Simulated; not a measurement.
# CH4OS2W: Born-Oppenheimer dynamics

Aim: follow CH4OS2W for 20 steps with a Nosé-Hoover thermostat (700 K) and see how far bonds stretch and how energy moves between motion and potential.

Method: PBE/def2-SVP; program: unnamed code, Gaussian basis.

### Step 1. The relaxed structure

The geometry comes from an earlier relaxation with PBE0-D4 in a triple-zeta def2 set; it is a stationary point, not always the lowest conformer. W takes the def2 core potential; no spin-orbit term is included.

SMILES `[CH3][W]([OH])(=[S])=[S]`, 9 atoms, charge 0, spin multiplicity 1.

Atoms are counted from 1 here; the program's logs count them from 0.

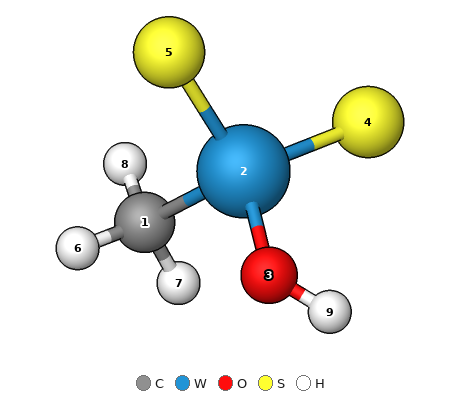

The structure; carbon grey, tungsten blue, oxygen red, sulfur yellow, hydrogen white; atoms are numbered from 1 in the order of the file.

### Step 2. The run

The input, in.yaml:

```yaml
crystal:
  periodic: [false, false, false]
  atoms:
    - {symbol: C, position_ang: [-1.349655, -0.034525, 0.053348]}
    - {symbol: W, position_ang: [0.700602, 0.285244, -0.254450]}
    - {symbol: O, position_ang: [1.617024, -0.474083, 1.183533]}
    - {symbol: S, position_ang: [1.118571, -0.613908, -2.128836]}
    - {symbol: S, position_ang: [0.912431, 2.396505, -0.336648]}
    - {symbol: H, position_ang: [-1.638198, 0.420171, 1.006112]}
    - {symbol: H, position_ang: [-1.549924, -1.109931, 0.079858]}
    - {symbol: H, position_ang: [-1.942829, 0.415347, -0.745071]}
    - {symbol: H, position_ang: [2.131968, -1.284810, 1.142145]}
basis:
  gaussian: {orbitals: def2-SVP}
hamiltonian: {xc: {name: PBE}}
md: {timestep: 0.5 fs, n_steps: 20, ensemble: nvt_nose_hoover, temperature: 700, initial_velocities: maxwell_boltzmann, seed: 398}
```

Command:

```console
$ dft run in.yaml --threads 4 --pin off --events-out ev --progress --plain --max-ram 10444MiB
```

The program printed:

```text
Functional definition: PBE
  name "PBE"
  cite "Perdew, Burke & Ernzerhof, Phys. Rev. Lett. 77, 3865 (1996) doi:10.1103/PhysRevLett.77.3865"
  parent pbe
  parameter kappa = 0.804
  parameter beta = 0.06672455060314922
  exchange = pbe_x(kappa = kappa, mu = beta*pi^2/3)
  correlation = pbe_c(beta = beta)
1250 factors; their error is unknown
mean field evaluation 1: about -26617.0482 eV, gradient 7.5e1 eV
mean field evaluation 2: about -26519.5915 eV, gradient 2.1e2 eV
mean field evaluation 4: about -26627.7095 eV, gradient 2.6e1 eV
mean field evaluation 8: about -26629.2342 eV, gradient 2.0e0 eV
mean field evaluation 16: about -26629.1704 eV, gradient 4.0e-3 eV
mean field -26629.17038275 eV, -978.6039616661 hartree, gradient 5.0e-5 eV, S^2 0.000000; 0 other end points of the search recorded, 0 dependent functions left out
the calculation of the forces begins
reference -26629.17044697 eV, -978.6039640262 hartree; 32, 32 occupied and 84, 84 virtual orbitals, 1250 factors
md step     0: t =     0.00 fs  T =   700.0 K  F+E_penalty+E_count = -26629.17038275 eV  E_kin = 0.633374 eV  conserved = -26628.53700876 eV  (33 SCF iters)
these checks for a lower state are left out or cut short: starts, cluster_reference, orbital_swaps, neighbouring_geometries, increment
1250 factors; their error is unknown
mean field -26629.18132542 eV, -978.6043638017 hartree, gradient 8.5e-6 eV, S^2 0.000000; 0 other end points of the search recorded, 0 dependent functions left out
the calculation of the forces begins
reference -26629.18138969 eV, -978.6043661635 hartree; 32, 32 occupied and 84, 84 virtual orbitals, 1250 factors
md step     1: t =     0.50 fs  T =   711.8 K  F+E_penalty+E_count = -26629.18132542 eV  E_kin = 0.644017 eV  conserved = -26628.53730835 eV  (34 SCF iters)
these checks for a lower state are left out or cut short: starts, cluster_reference, orbital_swaps, neighbouring_geometries, increment
1250 factors; their error is unknown
mean field evaluation 32: about -26629.2557 eV, gradient 2.1e-2 eV
mean field -26629.17917596 eV, -978.6042848106 hartree, gradient 8.7e-6 eV, S^2 0.000000; 0 other end points of the search recorded, 0 dependent functions left out
the calculation of the forces begins
reference -26629.17924027 eV, -978.6042871738 hartree; 32, 32 occupied and 84, 84 virtual orbitals, 1250 factors
md step     2: t =     1.00 fs  T =   709.2 K  F+E_penalty+E_count = -26629.17917596 eV  E_kin = 0.641739 eV  conserved = -26628.53743623 eV  (34 SCF iters)
these checks for a lower state are left out or cut short: starts, cluster_reference, orbital_swaps, neighbouring_geometries, increment
1250 factors; their error is unknown
mean field -26629.16206313 eV, -978.6036559258 hartree, gradient 8.8e-6 eV, S^2 0.000000; 0 other end points of the search recorded, 0 dependent functions left out
the calculation of the forces begins
reference -26629.16212747 eV, -978.6036582902 hartree; 32, 32 occupied and 84, 84 virtual orbitals, 1250 factors
md step     3: t =     1.50 fs  T =   690.4 K  F+E_penalty+E_count = -26629.16206313 eV  E_kin = 0.624711 eV  conserved = -26628.53735074 eV  (36 SCF iters)
these checks for a lower state are left out or cut short: starts, cluster_reference, orbital_swaps, neighbouring_geometries, increment
1250 factors; their error is unknown
mean field -26629.13142752 eV, -978.6025300879 hartree, gradient 8.9e-6 eV, S^2 0.000000; 0 other end points of the search recorded, 0 dependent functions left out
the calculation of the forces begins
reference -26629.13149188 eV, -978.6025324531 hartree; 32, 32 occupied and 84, 84 virtual orbitals, 1250 factors
md step     4: t =     2.00 fs  T =   656.9 K  F+E_penalty+E_count = -26629.13142752 eV  E_kin = 0.594347 eV  conserved = -26628.53707894 eV  (36 SCF iters)
these checks for a lower state are left out or cut short: starts, cluster_reference, orbital_swaps, neighbouring_geometries, increment
1250 factors; their error is unknown
mean field -26629.09162648 eV, -978.6010674265 hartree, gradient 8.9e-6 eV, S^2 0.000000; 0 other end points of the search recorded, 0 dependent functions left out
the calculation of the forces begins
reference -26629.09169086 eV, -978.6010697925 hartree; 32, 32 occupied and 84, 84 virtual orbitals, 1250 factors
md step     5: t =     2.50 fs  T =   613.3 K  F+E_penalty+E_count = -26629.09162648 eV  E_kin = 0.554928 eV  conserved = -26628.53669839 eV  (36 SCF iters)
these checks for a lower state are left out or cut short: starts, cluster_reference, orbital_swaps, neighbouring_geometries, increment
1250 factors; their error is unknown
mean field evaluation 64: about -26629.0487 eV, gradient 8.8e-6 eV
mean field -26629.04873818 eV, -978.5994913106 hartree, gradient 8.8e-6 eV, S^2 0.000000; 0 other end points of the search recorded, 0 dependent functions left out
the calculation of the forces begins
reference -26629.04880258 eV, -978.5994936773 hartree; 32, 32 occupied and 84, 84 virtual orbitals, 1250 factors
md step     6: t =     3.00 fs  T =   566.3 K  F+E_penalty+E_count = -26629.04873818 eV  E_kin = 0.512436 eV  conserved = -26628.53630660 eV  (36 SCF iters)
these checks for a lower state are left out or cut short: starts, cluster_reference, orbital_swaps, neighbouring_geometries, increment
1250 factors; their error is unknown
mean field -26629.00902252 eV, -978.5980317872 hartree, gradient 8.8e-6 eV, S^2 0.000000; 0 other end points of the search recorded, 0 dependent functions left out
the calculation of the forces begins
reference -26629.00908695 eV, -978.5980341548 hartree; 32, 32 occupied and 84, 84 virtual orbitals, 1250 factors
md step     7: t =     3.50 fs  T =   522.8 K  F+E_penalty+E_count = -26629.00902252 eV  E_kin = 0.473042 eV  conserved = -26628.53599389 eV  (36 SCF iters)
these checks for a lower state are left out or cut short: starts, cluster_reference, orbital_swaps, neighbouring_geometries, increment
1250 factors; their error is unknown
mean field -26628.97747602 eV, -978.5968724744 hartree, gradient 8.8e-6 eV, S^2 0.000000; 0 other end points of the search recorded, 0 dependent functions left out
the calculation of the forces begins
reference -26628.97754048 eV, -978.5968748432 hartree; 32, 32 occupied and 84, 84 virtual orbitals, 1250 factors
md step     8: t =     4.00 fs  T =   488.1 K  F+E_penalty+E_count = -26628.97747602 eV  E_kin = 0.441678 eV  conserved = -26628.53582530 eV  (36 SCF iters)
these checks for a lower state are left out or cut short: starts, cluster_reference, orbital_swaps, neighbouring_geometries, increment
1250 factors; their error is unknown
mean field -26628.95678010 eV, -978.5961119133 hartree, gradient 8.7e-6 eV, S^2 0.000000; 0 other end points of the search recorded, 0 dependent functions left out
the calculation of the forces begins
reference -26628.95684460 eV, -978.5961142837 hartree; 32, 32 occupied and 84, 84 virtual orbitals, 1250 factors
md step     9: t =     4.50 fs  T =   465.3 K  F+E_penalty+E_count = -26628.95678010 eV  E_kin = 0.420996 eV  conserved = -26628.53583163 eV  (36 SCF iters)
these checks for a lower state are left out or cut short: starts, cluster_reference, orbital_swaps, neighbouring_geometries, increment
1250 factors; their error is unknown
mean field -26628.94679745 eV, -978.5957450578 hartree, gradient 8.6e-6 eV, S^2 0.000000; 0 other end points of the search recorded, 0 dependent functions left out
the calculation of the forces begins
reference -26628.94686200 eV, -978.5957474300 hartree; 32, 32 occupied and 84, 84 virtual orbitals, 1250 factors
md step    10: t =     5.00 fs  T =   454.1 K  F+E_penalty+E_count = -26628.94679745 eV  E_kin = 0.410863 eV  conserved = -26628.53600746 eV  (36 SCF iters)
these checks for a lower state are left out or cut short: starts, cluster_reference, orbital_swaps, neighbouring_geometries, increment
1250 factors; their error is unknown
mean field evaluation 96: about -26628.9446 eV, gradient 1.9e-1 eV
mean field -26628.94467417 eV, -978.5956670289 hartree, gradient 8.5e-6 eV, S^2 0.000000; 0 other end points of the search recorded, 0 dependent functions left out
the calculation of the forces begins
reference -26628.94473878 eV, -978.5956694031 hartree; 32, 32 occupied and 84, 84 virtual orbitals, 1250 factors
md step    11: t =     5.50 fs  T =   451.4 K  F+E_penalty+E_count = -26628.94467417 eV  E_kin = 0.408471 eV  conserved = -26628.53630992 eV  (35 SCF iters)
these checks for a lower state are left out or cut short: starts, cluster_reference, orbital_swaps, neighbouring_geometries, increment
1250 factors; their error is unknown
mean field -26628.94555896 eV, -978.5956995442 hartree, gradient 8.3e-6 eV, S^2 0.000000; 0 other end points of the search recorded, 0 dependent functions left out
the calculation of the forces begins
reference -26628.94562363 eV, -978.5957019207 hartree; 32, 32 occupied and 84, 84 virtual orbitals, 1250 factors
md step    12: t =     6.00 fs  T =   452.1 K  F+E_penalty+E_count = -26628.94555896 eV  E_kin = 0.409045 eV  conserved = -26628.53666075 eV  (35 SCF iters)
these checks for a lower state are left out or cut short: starts, cluster_reference, orbital_swaps, neighbouring_geometries, increment
1250 factors; their error is unknown
mean field -26628.94388198 eV, -978.5956379164 hartree, gradient 8.1e-6 eV, S^2 0.000000; 0 other end points of the search recorded, 0 dependent functions left out
the calculation of the forces begins
reference -26628.94394671 eV, -978.5956402950 hartree; 32, 32 occupied and 84, 84 virtual orbitals, 1250 factors
md step    13: t =     6.50 fs  T =   449.9 K  F+E_penalty+E_count = -26628.94388198 eV  E_kin = 0.407118 eV  conserved = -26628.53695766 eV  (35 SCF iters)
these checks for a lower state are left out or cut short: starts, cluster_reference, orbital_swaps, neighbouring_geometries, increment
1250 factors; their error is unknown
mean field -26628.93499379 eV, -978.5953112813 hartree, gradient 7.9e-6 eV, S^2 0.000000; 0 other end points of the search recorded, 0 dependent functions left out
the calculation of the forces begins
reference -26628.93505857 eV, -978.5953136618 hartree; 32, 32 occupied and 84, 84 virtual orbitals, 1250 factors
md step    14: t =     7.00 fs  T =   440.0 K  F+E_penalty+E_count = -26628.93499379 eV  E_kin = 0.398143 eV  conserved = -26628.53709833 eV  (35 SCF iters)
these checks for a lower state are left out or cut short: starts, cluster_reference, orbital_swaps, neighbouring_geometries, increment
1250 factors; their error is unknown
mean field evaluation 128: about -26628.9168 eV, gradient 7.6e-6 eV
mean field -26628.91676075 eV, -978.5946412296 hartree, gradient 7.6e-6 eV, S^2 0.000000; 0 other end points of the search recorded, 0 dependent functions left out
the calculation of the forces begins
reference -26628.91682557 eV, -978.5946436117 hartree; 32, 32 occupied and 84, 84 virtual orbitals, 1250 factors
md step    15: t =     7.50 fs  T =   420.0 K  F+E_penalty+E_count = -26628.91676075 eV  E_kin = 0.380049 eV  conserved = -26628.53701787 eV  (36 SCF iters)
these checks for a lower state are left out or cut short: starts, cluster_reference, orbital_swaps, neighbouring_geometries, increment
1250 factors; their error is unknown
mean field -26628.89053771 eV, -978.5936775507 hartree, gradient 7.3e-6 eV, S^2 0.000000; 0 other end points of the search recorded, 0 dependent functions left out
the calculation of the forces begins
reference -26628.89060256 eV, -978.5936799339 hartree; 32, 32 occupied and 84, 84 virtual orbitals, 1250 factors
md step    16: t =     8.00 fs  T =   391.4 K  F+E_penalty+E_count = -26628.89053771 eV  E_kin = 0.354183 eV  conserved = -26628.53672456 eV  (35 SCF iters)
these checks for a lower state are left out or cut short: starts, cluster_reference, orbital_swaps, neighbouring_geometries, increment
1250 factors; their error is unknown
mean field -26628.86098292 eV, -978.5925914320 hartree, gradient 7.0e-6 eV, S^2 0.000000; 0 other end points of the search recorded, 0 dependent functions left out
the calculation of the forces begins
reference -26628.86104779 eV, -978.5925938159 hartree; 32, 32 occupied and 84, 84 virtual orbitals, 1250 factors
md step    17: t =     8.50 fs  T =   359.3 K  F+E_penalty+E_count = -26628.86098292 eV  E_kin = 0.325106 eV  conserved = -26628.53631282 eV  (36 SCF iters)
these checks for a lower state are left out or cut short: starts, cluster_reference, orbital_swaps, neighbouring_geometries, increment
1250 factors; their error is unknown
mean field -26628.83455149 eV, -978.5916200949 hartree, gradient 6.8e-6 eV, S^2 0.000000; 0 other end points of the search recorded, 0 dependent functions left out
the calculation of the forces begins
reference -26628.83461636 eV, -978.5916224789 hartree; 32, 32 occupied and 84, 84 virtual orbitals, 1250 factors
1250 factors; their error is unknown
mean field evaluation 160: about -26628.9088 eV, gradient 9.0e-1 eV
mean field -26628.83455149 eV, -978.5916200949 hartree, gradient 9.3e-6 eV, S^2 0.000000; 1 other end points of the search recorded, 0 dependent functions left out
the calculation of the forces begins
reference -26628.83461636 eV, -978.5916224789 hartree; 32, 32 occupied and 84, 84 virtual orbitals, 1250 factors
md step    18: t =     9.00 fs  T =   330.6 K  F+E_penalty+E_count = -26628.83455149 eV  E_kin = 0.299119 eV  conserved = -26628.53593690 eV  (33 SCF iters)
these checks for a lower state are left out or cut short: starts, cluster_reference, orbital_swaps, neighbouring_geometries, increment
1250 factors; their error is unknown
mean field -26628.81710225 eV, -978.5909788470 hartree, gradient 2.7e-5 eV, S^2 0.000000; 0 other end points of the search recorded, 0 dependent functions left out
the calculation of the forces begins
reference -26628.81716711 eV, -978.5909812308 hartree; 32, 32 occupied and 84, 84 virtual orbitals, 1250 factors
md step    19: t =     9.50 fs  T =   311.6 K  F+E_penalty+E_count = -26628.81710225 eV  E_kin = 0.281930 eV  conserved = -26628.53574780 eV  (35 SCF iters)
these checks for a lower state are left out or cut short: starts, cluster_reference, orbital_swaps, neighbouring_geometries, increment
1250 factors; their error is unknown
mean field -26628.81157502 eV, -978.5907757251 hartree, gradient 2.6e-5 eV, S^2 0.000000; 0 other end points of the search recorded, 0 dependent functions left out
the calculation of the forces begins
reference -26628.81163987 eV, -978.5907781083 hartree; 32, 32 occupied and 84, 84 virtual orbitals, 1250 factors
1250 factors; their error is unknown
mean field evaluation 192: about -26620.3543 eV, gradient 5.7e1 eV
mean field -26628.81157502 eV, -978.5907757251 hartree, gradient 2.7e-5 eV, S^2 0.000000; 1 other end points of the search recorded, 0 dependent functions left out
the calculation of the forces begins
reference -26628.81163987 eV, -978.5907781083 hartree; 32, 32 occupied and 84, 84 virtual orbitals, 1250 factors
md step    20: t =    10.00 fs  T =   305.5 K  F+E_penalty+E_count = -26628.81157502 eV  E_kin = 0.276401 eV  conserved = -26628.53582569 eV  (33 SCF iters)
Total energy: -26628.81163987 eV, -978.5907781083 hartree
Atom 0 at    -1.307815     0.010899     0.023049 Å, force     0.270776     0.609257     0.257289 eV/Å
Atom 1 at     0.693121     0.290743    -0.247241 Å, force     2.156512    -1.574949     1.256301 eV/Å
Atom 2 at     1.674793    -0.567416     1.218854 Å, force    -1.246070     1.485100    -0.876621 eV/Å
Atom 3 at     1.121949    -0.601616    -2.150631 Å, force    -0.136097     0.010850    -0.232970 eV/Å
Atom 4 at     0.898811     2.389438    -0.371913 Å, force     0.267134     1.130752    -0.036627 eV/Å
Atom 5 at    -1.673410     0.420374     0.959589 Å, force    -0.323180     0.618238     0.555424 eV/Å
Atom 6 at    -1.173428    -1.036019     0.191440 Å, force    -0.479980    -1.906611    -0.051806 eV/Å
Atom 7 at    -1.921576     0.251286    -0.830169 Å, force    -0.703402     0.026018    -0.628141 eV/Å
Atom 8 at     2.044088    -1.423921     1.462685 Å, force     0.194308    -0.398654    -0.242849 eV/Å
Dipole moment:    -0.230200    -0.519771     0.435523 e Å
```

It took 31 s on 4 threads of Arm Neoverse V2, shared host.

### Step 3. The trajectory

Step by step, with energies from the first frame:

| time (fs) | T (K) | potential (meV) | conserved (meV) | C1–H7 (Å) |
| --- | --- | --- | --- | --- |
| 0.0 | 700 | 0.0 | 0.00 | 1.094 |
| 0.5 | 712 | -10.9 | -0.30 | 1.107 |
| 1.0 | 709 | -8.8 | -0.43 | 1.121 |
| 1.5 | 690 | 8.3 | -0.34 | 1.135 |
| 2.0 | 657 | 39.0 | -0.07 | 1.148 |
| 2.5 | 613 | 78.8 | 0.31 | 1.160 |
| 3.0 | 566 | 121.6 | 0.70 | 1.169 |
| 3.5 | 523 | 161.4 | 1.01 | 1.174 |
| 4.0 | 488 | 192.9 | 1.18 | 1.177 |
| 4.5 | 465 | 213.6 | 1.18 | 1.176 |
| 5.0 | 454 | 223.6 | 1.00 | 1.171 |
| 5.5 | 451 | 225.7 | 0.70 | 1.163 |
| 6.0 | 452 | 224.8 | 0.35 | 1.153 |
| 6.5 | 450 | 226.5 | 0.05 | 1.140 |
| 7.0 | 440 | 235.4 | -0.09 | 1.126 |
| 7.5 | 420 | 253.6 | -0.01 | 1.111 |
| 8.0 | 391 | 279.8 | 0.28 | 1.097 |
| 8.5 | 359 | 309.4 | 0.70 | 1.085 |
| 9.0 | 331 | 335.8 | 1.07 | 1.076 |
| 9.5 | 312 | 353.3 | 1.26 | 1.070 |
| 10.0 | 305 | 358.8 | 1.18 | 1.069 |

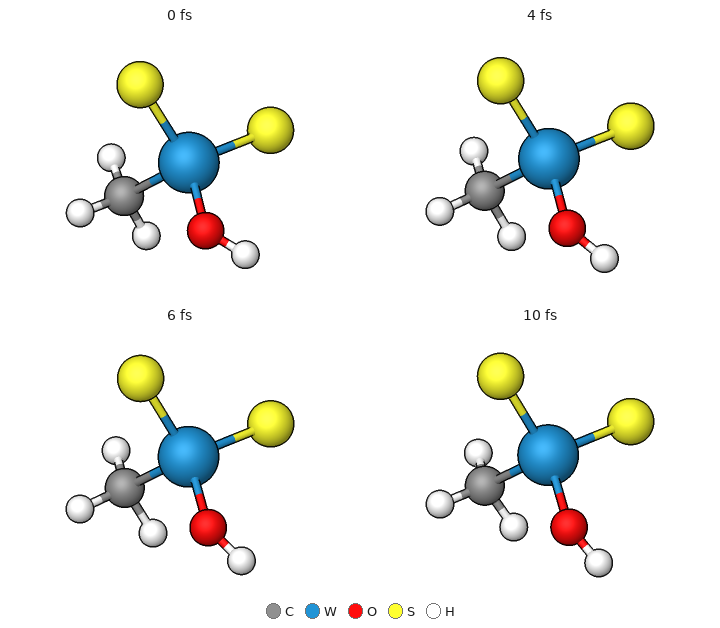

Four frames; sticks are those of the first frame.

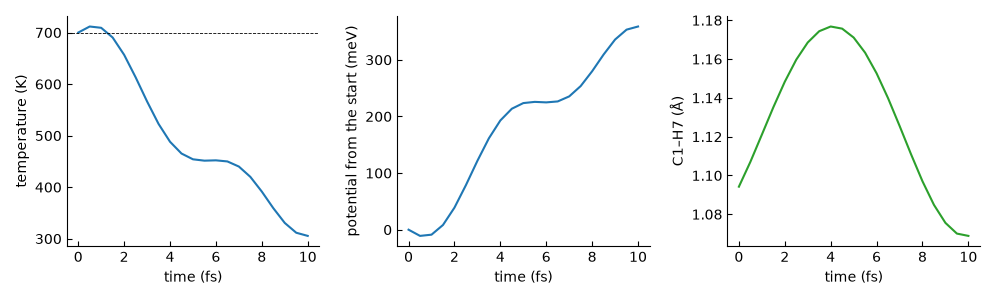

Temperature (the set value dashed), potential energy and the bond that swings most.

Positions (Å) and forces (eV/Å) at 10.0 fs:

```xyz
9

C    -1.308    0.011    0.023    0.271    0.609    0.257
W     0.693    0.291   -0.247    2.157   -1.575    1.256
O     1.675   -0.567    1.219   -1.246    1.485   -0.877
S     1.122   -0.602   -2.151   -0.136    0.011   -0.233
S     0.899    2.389   -0.372    0.267    1.131   -0.037
H    -1.673    0.420    0.960   -0.323    0.618    0.555
H    -1.173   -1.036    0.191   -0.480   -1.907   -0.052
H    -1.922    0.251   -0.830   -0.703    0.026   -0.628
H     2.044   -1.424    1.463    0.194   -0.399   -0.243
```

### Step 4. Outcome

```
                              quantity                          value
                                length             20 steps of 0.5 fs
     temperature, first and last frame                     700, 305 K
              temperature, second half  mean 397 K, from 305 to 454 K
                swing of the potential                        370 meV
largest change of the conserved energy                       1.26 meV
                        range of C1–H7               1.069 to 1.177 Å
```

From 700 K at the start the temperature swings between 305 and 712 K: with 9 atoms it has no steady value yet; starting near a minimum, about half of the kinetic energy flows into the potential. The conserved energy moves by 1.26 meV, 0.3 % of the potential's swing, so the step is short enough for this stretch. C1–H7 swings most, by 0.11 Å; no bond breaks. A run of 10 fs gives no averages.
